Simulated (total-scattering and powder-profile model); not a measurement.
# When intensities mislead: texture in Li₂VO₂F

Li₂VO₂F (space group P2₁/m, No. 11); a = 5.171 Å, b = 2.945 Å, c = 7.312 Å and β = 90.2° (computed by DFT). The lines were simulated for X-rays of 0.8266 Å, once for crystallites that point in all directions alike and once for a sample with a preferred orientation. Lines that stand closer than their width are drawn as one, and each pattern is scaled to its own strongest.

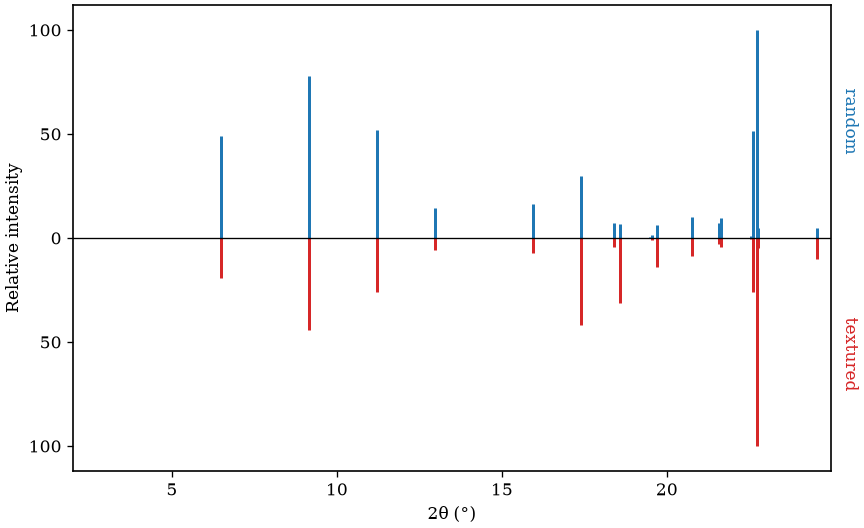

The clearest sign is the peak at 9.2°, (100): 78 % of the strongest in the random powder, 44 % in the textured one. The texture follows the March–Dollase function with parameter 0.5, under 1: crystallites lie mostly with (110) planes parallel to the sample's surface, as plates do, and reflections of planes near to them gain. All lines stay in place. Only the intensities mislead, for instance when they are used to find atomic positions or phase fractions. The structure is taken as given: this run doesn't tell whether it is the form that the compound takes at room conditions.
